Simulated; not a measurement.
**Elastic-constant calculation of AgCl**

The run: elastic-constant calculation of AgCl (Fm-3m, 2 atoms in the cell). Method and program: DFT, LDA, all-electron LAPW, Ueff = 6 eV on Ag d, no spin polarisation.

The structure derives from an entry of the Crystallography Open Database.

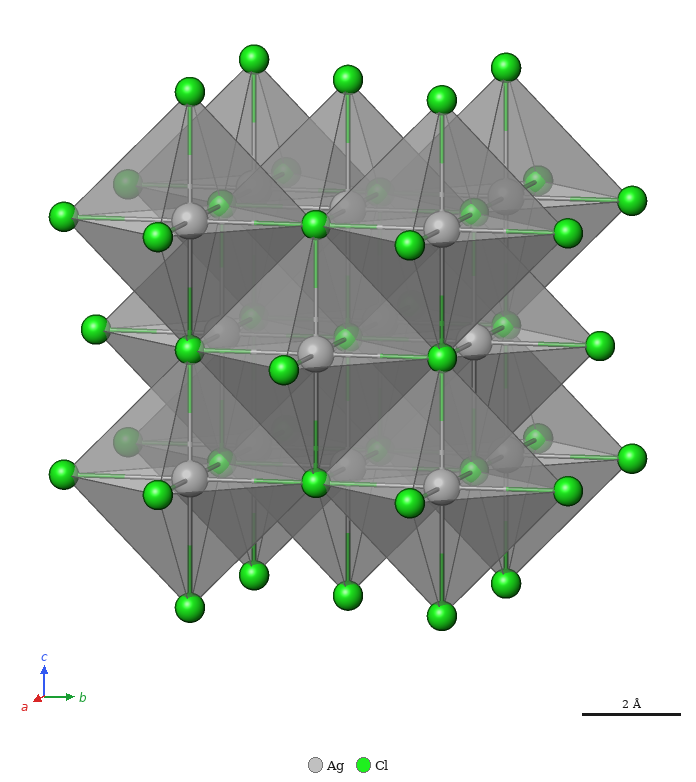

The structure (polyhedral view of the cell 4 times as large as that of the calculation, set on its symmetry axes, seen slightly off an axis; polyhedra are completed across the faces of the cell). An atom can appear more than once, as a periodic image.

The input
```yaml
crystal:
  lattice:
    - [0.0, 2.6770630947, 2.6770630947]
    - [2.6770630947, 0.0, 2.6770630947]
    - [2.6770630947, 2.6770630947, 0.0]
  atoms:
    - { symbol: Ag, position: [0.0, 0.0, 0.0] }
    - { symbol: Cl, position: [0.5, 0.5, 0.5] }
kpoints:
  mp_grid: { grid: [8, 8, 8] }
scf:
  occupations: { method: fixed }
  convergence: { dr2_threshold: 1.0e-08 }
hamiltonian:
  xc: lda
  pseudopotentials: { kind: all_electron, lapw: { basis_error: 0.001 } }
  hubbard: { sites: [{ species: Ag, l: d, u_eff: 6.0 }], double_counting: fll }
elastic:
  mode: relaxed_ion
  stencil: two_point
  amplitude: 0.003
```

Machine: 1 thread of AMD EPYC (Zen 3), 32 GiB of memory available, shared host.

Run as:
```bash
dft run input.yaml --threads 1 --pin off --max-ram 2560MiB --backend cpu --events-out ev --progress --plain --runs-dir out
```

The program's output
```
Warning: elastic: scf.convergence.dr2_threshold = 1e-8 eV (typed) is looser than the 2.25e-10 eV advised at elastic.amplitude = 3e-3. Elastic constants divide stress differences by the amplitude, so a small SCF error in a stress becomes a large one in a constant, unseen in the output: at amplitude 2e-3 the clamped-ion constants of small cells erred by tens of per cent at 1e-7 eV and about one at 1e-10. Remove the key (the batch's default is 1e-13 eV) or set it to 2.25e-10 eV or tighter; if the SCF cannot reach that, raise elastic.amplitude (its page has the limits): up to 8e-3 the advised threshold grows with its square
Ag: projections on atomic orbitals take those of the free atom 1s2 2s2 2p6 3s2 3p6 3d10 4s2 4p6 4d10 5s1, of charge +0.00 (hamiltonian.pseudopotentials.projection_atoms)
Cl: projections on atomic orbitals take those of the free atom 1s2 2s2 2p6 3s2 3p5, of charge +0.00 (hamiltonian.pseudopotentials.projection_atoms)
LAPW: plane waves up to 7.955 Å⁻¹, error target 1.0e-3 eV per atom; small_component_spin mean_spin; Cl in spheres of 1.154 Å, 15 of its electrons in bands, Dirac shells []; Ag in spheres of 1.442 Å, 19 of its electrons in bands, Dirac shells [] (how accurate: hamiltonian.pseudopotentials.lapw.basis_error, Limitations)
Engine: dft, x86_64-unknown-linux-gnu
Pseudopotentials: kind: all_electron
Pseudopotential: Ag, LAPW, valence charge 19, lapw/all_electron/scalar/gaussian/Ag, Koelling and Harmon's equation, gaussian nucleus
Pseudopotential: Cl, LAPW, valence charge 15, lapw/all_electron/scalar/gaussian/Cl, Koelling and Harmon's equation, gaussian nucleus
Functional definition: SPW92
  exchange = slater_x
  correlation = pw_c
davidson cushion auto → on  (no smearing: the cushion is to keep the highest requested band from converging to the state above it; pin scf.eigensolver.cushion to override)
Crystal: 2 atoms, lattice volume = 38.371 Å³
Basis set: ecut = 241.11071629593204 eV, 331 PW (Γ), exchange–correlation at level 2
Bands: 21, of which v1, the nominal top of the filled ones, is band 17 counted from 1 (16 counted from 0)
Symmetry: 48 space group operations
Space group: Fm-3m (ITA 225), of the structure as read, at distance tolerance 3.4e-5 Å
k-points: 29 of 512
Non-local potential: Ag, projectors of the file, none
Non-local potential: Cl, projectors of the file, none
Initial density: superposition of atomic densities (chi_scale 0.1, normalization cell, long waves kept (reshape's long-wave potential 0.00 eV rms))
Initial wavefunctions: plane waves of lowest kinetic energy (no species holds an atomic orbital)
Functional: x = slater, c = lda
iter 1 solved again at ethr=7.50e-4 eV; its pass at ethr=1.00e-1 eV (dr2=2.55e-1 eV) is discarded
SCF iter   1: F=—  HF=-157047.416980 eV  |F-HF|=—  |Δ(HF+E_count)|=         —  Δρ=1.88e-2  dr2=2.56e-1  ethr=7.50e-4  ⟨swp⟩=2.3  Hψ=4069  notcnv=0
preconditioner: auto → none  [insulator: Δε(μ)=1.853 eV  Ē_g=12.719 eV  n_scr=14 (ndim 8)  ℏωp=25.4 eV  f_vac=0.021  ε∞_Penn≈5.0]
iter 2 solved again at ethr=9.24e-6 eV; its pass at ethr=7.50e-4 eV (dr2=3.14e-3 eV) is discarded
SCF iter   2: F=—  HF=-157047.315798 eV  |F-HF|=—  |Δ(HF+E_count)|=   1.01e-1  Δρ=4.07e-3  dr2=3.15e-3  ethr=9.24e-6  ⟨swp⟩=2.4  Hψ=3319  notcnv=0
SCF iter   3: F=—  HF=-157047.301372 eV  |F-HF|=—  |Δ(HF+E_count)|=   1.44e-2  Δρ=2.68e-3  dr2=3.65e-3  ethr=9.24e-6  ⟨swp⟩=3.1  Hψ=2109  notcnv=0
SCF iter   4: F=—  HF=-157047.300182 eV  |F-HF|=—  |Δ(HF+E_count)|=   1.19e-3  Δρ=8.12e-4  dr2=3.42e-4  ethr=9.24e-6  ⟨swp⟩=2.0  Hψ=1860  notcnv=0
SCF iter   5: F=—  HF=-157047.300022 eV  |F-HF|=—  |Δ(HF+E_count)|=   1.60e-4  Δρ=1.40e-4  dr2=5.40e-6  ethr=1.00e-6  ⟨swp⟩=2.6  Hψ=1882  notcnv=0
SCF iter   6: F=—  HF=-157047.300022 eV  |F-HF|=—  |Δ(HF+E_count)|=   7.75e-8  Δρ=1.63e-5  dr2=6.49e-8  ethr=1.59e-8  ⟨swp⟩=2.6  Hψ=1887  notcnv=0
SCF iter   7: F=-157047.300022 eV  HF=-157047.300022 eV  |F-HF|=0.00e0  |Δ(HF+E_count)|=   2.03e-8  Δρ=1.44e-6  dr2=5.26e-10  ethr=1.91e-10  ⟨swp⟩=3.0  Hψ=1960  notcnv=0
SCF 1 converged in 7 iterations: F = -157047.300022 eV  dr2 = 5.26e-10
Crystal: 2 atoms, lattice volume = 38.256 Å³
Basis set: ecut = 241.59414650578051 eV, 331 PW (Γ), exchange–correlation at level 2
Symmetry: 16 space group operations
k-points: 59 of 512
Initial density: handed on by an earlier stage of this run
Initial wavefunctions: plane waves of lowest kinetic energy (no species holds an atomic orbital; no wavefunctions were taken with the density)
iter 1 solved again at ethr=1.55e-8 eV; its pass at ethr=1.00e-1 eV (dr2=5.29e-6 eV) is discarded
SCF iter   1: F=—  HF=-157047.298754 eV  |F-HF|=—  |Δ(HF+E_count)|=         —  Δρ=5.31e-5  dr2=1.30e-6  ethr=1.55e-8  ⟨swp⟩=5.9  Hψ=11623  notcnv=0
preconditioner: auto → none  [insulator: Δε(μ)=1.638 eV  Ē_g=12.843 eV  n_scr=14 (ndim 8)  ℏωp=25.5 eV  f_vac=0.050  ε∞_Penn≈4.9]
SCF iter   2: F=—  HF=-157047.298754 eV  |F-HF|=—  |Δ(HF+E_count)|=   3.95e-7  Δρ=2.17e-5  dr2=1.42e-7  ethr=3.82e-9  ⟨swp⟩=2.9  Hψ=3862  notcnv=0
SCF iter   3: F=—  HF=-157047.298753 eV  |F-HF|=—  |Δ(HF+E_count)|=   1.36e-7  Δρ=1.10e-5  dr2=6.15e-8  ethr=4.18e-10  ⟨swp⟩=3.0  Hψ=3901  notcnv=0
iter 4 solved again at ethr=1.00e-12 eV; its pass at ethr=1.81e-10 eV (dr2=2.35e-10 eV) is discarded
SCF iter   4: F=-157047.298753 eV  HF=-157047.298753 eV  |F-HF|=5.82e-10  |Δ(HF+E_count)|=   1.46e-9  Δρ=9.41e-7  dr2=2.34e-10  ethr=2.66e-12 (applied; sched 1.00e-12)  ⟨swp⟩=2.8  Hψ=6761  notcnv=0
SCF 2 converged in 4 iterations: F = -157047.298753 eV  dr2 = 2.34e-10
Crystal: 2 atoms, lattice volume = 38.486 Å³
Basis set: ecut = 240.6296972109282 eV, 331 PW (Γ), exchange–correlation at level 2
iter 1 solved again at ethr=1.08e-8 eV; its pass at ethr=1.00e-1 eV (dr2=3.68e-6 eV) is discarded
SCF iter   1: F=—  HF=-157047.300992 eV  |F-HF|=—  |Δ(HF+E_count)|=         —  Δρ=5.28e-5  dr2=1.30e-6  ethr=1.08e-8  ⟨swp⟩=6.2  Hψ=11765  notcnv=0
preconditioner: auto → none  [insulator: Δε(μ)=1.634 eV  Ē_g=12.812 eV  n_scr=14 (ndim 8)  ℏωp=25.4 eV  f_vac=0.050  ε∞_Penn≈4.9]
SCF iter   2: F=—  HF=-157047.300992 eV  |F-HF|=—  |Δ(HF+E_count)|=   5.11e-7  Δρ=2.17e-5  dr2=1.41e-7  ethr=3.82e-9  ⟨swp⟩=2.8  Hψ=3846  notcnv=0
SCF iter   3: F=—  HF=-157047.300992 eV  |F-HF|=—  |Δ(HF+E_count)|=   4.66e-8  Δρ=1.09e-5  dr2=5.88e-8  ethr=4.16e-10  ⟨swp⟩=3.0  Hψ=3892  notcnv=0
iter 4 solved again at ethr=1.00e-12 eV; its pass at ethr=1.73e-10 eV (dr2=2.20e-10 eV) is discarded
SCF iter   4: F=-157047.300992 eV  HF=-157047.300992 eV  |F-HF|=4.95e-10  |Δ(HF+E_count)|=   6.64e-8  Δρ=9.09e-7  dr2=2.19e-10  ethr=2.66e-12 (applied; sched 1.00e-12)  ⟨swp⟩=2.9  Hψ=6755  notcnv=0
SCF 3 converged in 4 iterations: F = -157047.300992 eV  dr2 = 2.19e-10
Basis set: ecut = 241.11107796268465 eV, 331 PW (Γ), exchange–correlation at level 2
Symmetry: 8 space group operations
k-points: 95 of 512
iter 1 solved again at ethr=1.04e-8 eV; its pass at ethr=1.00e-1 eV (dr2=3.53e-6 eV) is discarded
SCF iter   1: F=—  HF=-157047.299994 eV  |F-HF|=—  |Δ(HF+E_count)|=         —  Δρ=3.80e-5  dr2=8.32e-7  ethr=1.04e-8  ⟨swp⟩=6.3  Hψ=18990  notcnv=0
preconditioner: auto → none  [insulator: Δε(μ)=1.644 eV  Ē_g=12.828 eV  n_scr=14 (ndim 8)  ℏωp=25.4 eV  f_vac=0.050  ε∞_Penn≈4.9]
SCF iter   2: F=—  HF=-157047.299994 eV  |F-HF|=—  |Δ(HF+E_count)|=   4.22e-7  Δρ=1.36e-5  dr2=1.04e-7  ethr=2.45e-9  ⟨swp⟩=2.9  Hψ=6224  notcnv=0  defer=1
iter 3 solved again at ethr=2.15e-12 eV; its pass at ethr=3.05e-10 eV (dr2=7.33e-10 eV) is discarded
SCF iter   3: F=-157047.299994 eV  HF=-157047.299994 eV  |F-HF|=5.24e-10  |Δ(HF+E_count)|=   4.55e-8  Δρ=2.05e-6  dr2=7.33e-10  ethr=2.66e-12 (applied; sched 2.15e-12)  ⟨swp⟩=2.6  Hψ=11237  notcnv=0  defer=1
SCF 4 converged in 3 iterations: F = -157047.299994 eV  dr2 = 7.33e-10
iter 1 solved again at ethr=1.31e-8 eV; its pass at ethr=1.00e-1 eV (dr2=4.45e-6 eV) is discarded
SCF iter   1: F=—  HF=-157047.299994 eV  |F-HF|=—  |Δ(HF+E_count)|=         —  Δρ=3.80e-5  dr2=8.32e-7  ethr=1.31e-8  ⟨swp⟩=6.1  Hψ=18864  notcnv=0
SCF iter   2: F=—  HF=-157047.299994 eV  |F-HF|=—  |Δ(HF+E_count)|=   4.22e-7  Δρ=1.36e-5  dr2=1.04e-7  ethr=2.45e-9  ⟨swp⟩=2.9  Hψ=6220  notcnv=0
iter 3 solved again at ethr=2.15e-12 eV; its pass at ethr=3.05e-10 eV (dr2=7.30e-10 eV) is discarded
SCF iter   3: F=-157047.299994 eV  HF=-157047.299994 eV  |F-HF|=4.07e-10  |Δ(HF+E_count)|=   4.52e-8  Δρ=2.05e-6  dr2=7.31e-10  ethr=2.71e-12 (applied; sched 2.15e-12)  ⟨swp⟩=2.7  Hψ=11251  notcnv=0  defer=1
SCF 5 converged in 3 iterations: F = -157047.299994 eV  dr2 = 7.31e-10
SCF converged after 7 iterations
Free energy (F): -157047.300022 eV
Harris-Foulkes:  -157047.300022 eV  (|F-HF|=0.00e0)
Internal energy: -157047.300022 eV  (E = F + TS)
E sigma→0 (E₀):  -157047.300022 eV
Fermi energy:    9.716116 eV
--- Per-component energies (eV) ---
  E_band       = -1845.161007
  E_kinetic    = 163647.805250
  E_xc         = -4664.703817
  E_hubbard    = 0.109503  (on-site DFT+U / exact-exchange correction)
  E_vhub       = -29.670954  (the Hubbard potential's part of the band-sum identity)
  E_electrostatic = -316030.510959  (all electrons and nuclei)
  E_smearing   = -0.000000  (= −TS)
  E_closure    = 0.000000  (closes the sum)
  E_atoms      = -157040.660627  (free atoms, spherical and without spin; not in F)
  Σ components = -157047.300022   (vs F -157047.300022, Δ=0.00e0)
  Basis errors (estimates in eV, not in F): energy 3.4e-4 per atom: plane waves 3.3e-4 (1.8e-4 summed), levels above the bands 0.0e0, relativity 1.7e-9, radial functions 1.8e-5, core shells 5.2e-7; eigenvalues (radial functions only) 4.4e-6; not estimated: angular momenta, meshes, grids; target (lapw.basis_error) 1.0e-3; muffin-tin radii Cl 1.154 Å, Ag 1.442 Å
--- Forces (eV/Å), atoms counted from 1 ---
  atom   1  Ag     0.00000000    -0.00000000    -0.00000000
  atom   2  Cl     0.00000000    -0.00000000    -0.00000000
  max |Σ_I F_I| component: 1.86e-30 eV/Å
--- Stress (GPa, compression-positive) ---
        1.584036       0.000000       0.000000
        0.000000       1.584036       0.000000
        0.000000       0.000000       1.584036
  P = ⅓ Tr σ = 1.5840 GPa (15.840 kbar)
--- Band table (eV; the first three rows and the last of 29) ---
  k-point 0: bands = ["-234.6168", "-174.5052", "-174.5052", "-174.5052", "-79.0134", "-42.6297", "-42.6297", "-42.6297", "-5.1314", "4.8896", "4.8896", "4.8896", "4.9723", "4.9723", "7.9449", "7.9449", "7.9449", "11.3623", "21.2207", "21.2207", "21.2207"]
  k-point 1: bands = ["-234.6168", "-174.5052", "-174.5052", "-174.5052", "-79.0134", "-42.6305", "-42.6298", "-42.6298", "-5.0484", "4.7562", "4.7562", "4.7883", "4.9705", "4.9705", "7.4027", "8.2427", "8.2427", "12.1637", "19.8343", "20.9287", "20.9287"]
  k-point 2: bands = ["-234.6168", "-174.5053", "-174.5053", "-174.5052", "-79.0133", "-42.6324", "-42.6301", "-42.6301", "-4.8369", "4.3689", "4.3689", "4.4009", "5.1371", "5.1371", "6.7608", "8.8798", "8.8798", "13.5472", "18.2459", "19.5786", "19.5786"]
  k-point 28: bands = ["-234.6178", "-174.5053", "-174.5052", "-174.5052", "-79.0131", "-42.6333", "-42.6333", "-42.6319", "-4.6119", "4.2420", "4.5751", "4.5751", "5.5386", "5.7689", "6.7872", "6.7872", "7.9153", "14.8032", "18.3722", "18.3722", "18.4974"]
Occupation matrices written to [file]
--- Elastic constants: 2 strain directions × 2 members + reference (group order 48) ---
  dense FFT box of the reference and of every strained cell: 20×20×20
  strains applied: 11, 23; error gains: componentwise 1.00 (the most a stress slope's error grows in a printed constant), spectral 1.73 (1 for all six strains in a standard setting)
  C = ∂σ_k/∂η_j (tension-positive GPa; Voigt order 11 22 33 23 13 12):
       119.991     51.431     51.431      0.000     -0.000     -0.000
        51.431    119.991     51.431      0.000     -0.000      0.000
        51.431     51.431    119.991     -0.000     -0.000     -0.000
        -0.000      0.000      0.000      6.580     -0.000     -0.000
        -0.000     -0.000      0.000      0.000      6.580     -0.000
        -0.000      0.000     -0.000     -0.000     -0.000      6.580
  reference stress σ⁰ (GPa):     -1.584     -1.584     -1.584     -0.000      0.000     -0.000
  no Pulay correction (none for the plane-wave cutoff is built on LAPW): the batch's stresses and constants are at fixed plane waves
  C* (energy form; C + prestress term) asymmetry max|C*_kj − C*_jk| = 6.949e-17 GPa — a small one proves nothing (zero by symmetry where the batch's group is 432, −43m or m−3m); a large one is finite-difference/SCF noise where every solve meets its electron count
  moduli (Voigt/Reuss/Hill, GPa): K = 74.28/74.28/74.28   G = 17.66/9.72/13.69   E = 38.70   ν = 0.413
  mechanically stable: yes (min eigenvalue of sym C = 6.58 GPa)
  where every solve meets its electron count the energy-path curvature estimates C_jj along a normal strain and C_jj − ¼(σ⁰_aa + σ⁰_bb) along a shear (ab), closely only under elastic.basis: deformed
  strain η (Voigt 11):  stress-route row diagonal C_11 = 119.99 GPa, energy-path curvature d²(F+E_count)/dδ²/Ω₀ = 138.75 GPa
         δ    σ_11 (GPa)             F (eV)   n_scf  n_hpsi   n_pw
    -3.000e-3      -1.9497     -157047.2987535       4   26739    334   relax 0 steps, max|allowed force component| 4.68e-31 eV/Å
     3.000e-3      -1.2298     -157047.3009917       4   26846    334   relax 0 steps, max|allowed force component| 3.55e-30 eV/Å
  strain η (Voigt 23):  stress-route row diagonal C_44 = 6.58 GPa, energy-path curvature d²(F+E_count)/dδ²/Ω₀ = 26.32 GPa
         δ    σ_23 (GPa)             F (eV)   n_scf  n_hpsi   n_pw
    -3.000e-3      -0.0197     -157047.2999938       3   37401    334   relax 0 steps, max|allowed force component| 1.10e-29 eV/Å
     3.000e-3       0.0197     -157047.2999938       3   37287    334   relax 0 steps, max|allowed force component| 7.49e-30 eV/Å
```

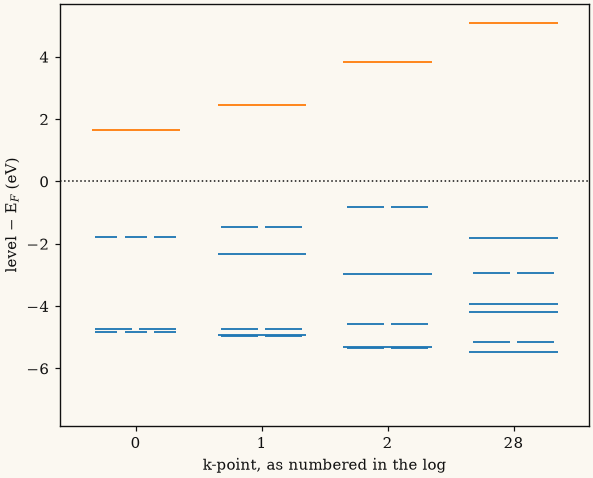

Kohn–Sham levels near the Fermi level (dotted) at the few k-points that the log prints; levels within 0.02 eV of each other stand side by side. Among these points the highest filled and lowest empty levels are 2.48 eV apart; the gap on the full mesh, 1.65 eV, has an edge at a point that isn't printed.

Summary

```json
{"quantity": "outcome", "value": "converged"}
{"quantity": "space group (tolerance 0.01 Å)", "value": "Fm-3m (225)"}
{"quantity": "electrons in bands (core shells apart)", "value": "34"}
{"quantity": "free energy", "value": "−157047.3000 eV"}
{"quantity": "Fermi energy", "value": "9.716 eV"}
{"quantity": "gap on the k-point mesh", "value": "1.65 eV"}
{"quantity": "pressure", "value": "1.58 GPa"}
{"quantity": "largest force (length of the vector)", "value": "under 0.001 eV/Å"}
{"quantity": "wall time", "value": "40 s"}
{"quantity": "peak memory", "value": "0.46 GiB"}
```

Notes

Settings chosen away from the usual ones: scf.convergence.dr2_threshold = 1e-08, hamiltonian.hubbard = {"sites": [{"species": "Ag", "l": "d", "u_eff": 6.0}], "double_counting": "fll"}.
